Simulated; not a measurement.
## Electronic structure of LuTlTe2 in real space

```yaml
crystal:
  lattice:
    - [4.08502, 0.00000, 0.00000]
    - [-2.04251, 3.53774, 0.00000]
    - [0.00000, 0.00000, 23.22894]
  atoms:
    - { symbol: Lu, position: [0.33333, 0.66667, 0.16667] }
    - { symbol: Lu, position: [0.00000, 0.00000, 0.50000] }
    - { symbol: Lu, position: [0.66667, 0.33333, 0.83333] }
    - { symbol: Tl, position: [0.00000, 0.00000, 0.00000] }
    - { symbol: Tl, position: [0.66667, 0.33333, 0.33333] }
    - { symbol: Tl, position: [0.33333, 0.66667, 0.66667] }
    - { symbol: Te, position: [0.66667, 0.33333, 0.09258] }
    - { symbol: Te, position: [0.33333, 0.66667, 0.42591] }
    - { symbol: Te, position: [0.00000, 0.00000, 0.75925] }
    - { symbol: Te, position: [0.00000, 0.00000, 0.24075] }
    - { symbol: Te, position: [0.66667, 0.33333, 0.57409] }
    - { symbol: Te, position: [0.33333, 0.66667, 0.90742] }
```

Space group R-3m; a structure from a database of computed crystals, not necessarily the ambient phase; computed pressure about 10 GPa in this cell.

Level of theory: DFT, r2SCAN, PAW with the program's default frozen-core files, scalar-relativistic; relaxation of cell and atoms.

In a PAW calculation such maps are meaningful between the atoms, not at the nuclei.

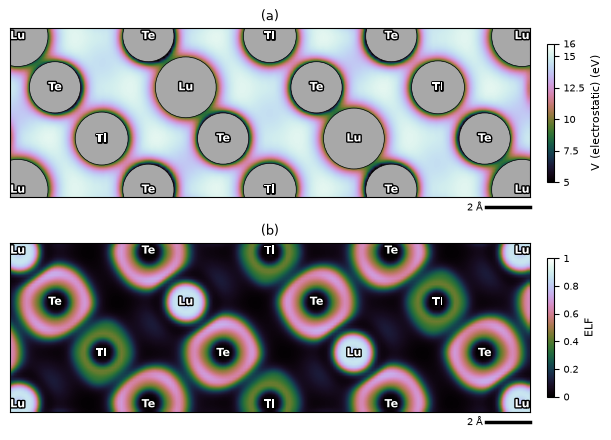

Figure 1. (a) electrostatic potential energy of an electron; (b) ELF on the (110) plane of the conventional cell. Grey discs cover the atomic cores in the potential map.

Q: What does the map show?

A: The section cuts through Lu, Tl and Te sites.
Lu–Te (2.92 Å): the ELF peaks at about 0.70 in the valence shell of Te, 1.2 Å from its nucleus, and is about 0.50 at the midpoint.
Tl–Te (3.19 Å): the ELF is about 0.25 at the midpoint.
The features right at Lu lie inside the PAW spheres, where the map follows smoothed inner orbitals and isn't to be read closely.
Outside the cores the potential energy rises away from the atoms and is highest about 2.4 Å from the nearest atoms; its zero is arbitrary.

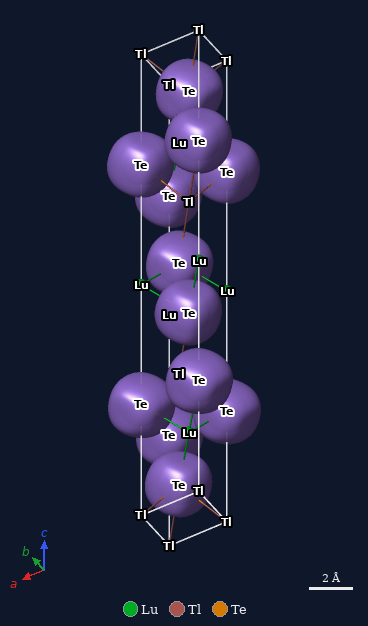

Figure 2. Isosurface of the ELF at 0.55 (purple), seen at an oblique angle. Only the valence region is drawn (cores and ρ < 0.01 e/Å³ removed). Sticks mark near contacts.

Q: What do the ELF domains correspond to?

A: At this value the surface marks out six regions wrapped around Te (the valence shell of each), counted in one cell of 12 atoms. Any copies at cell faces, edges or corners count once.

Time and hardware: the r2SCAN relaxation behind this (4 atoms in its input) took 96 s of wall time on one thread of Intel Xeon 6975P-C (Granite Rapids), with a peak memory of 0.86 GiB. Command: `dft run input.yaml --threads 1 --pin off --max-ram 3072MiB --backend cpu --events-out ev --progress --plain --runs-dir out`. The host was shared with other jobs. The program was a development build.
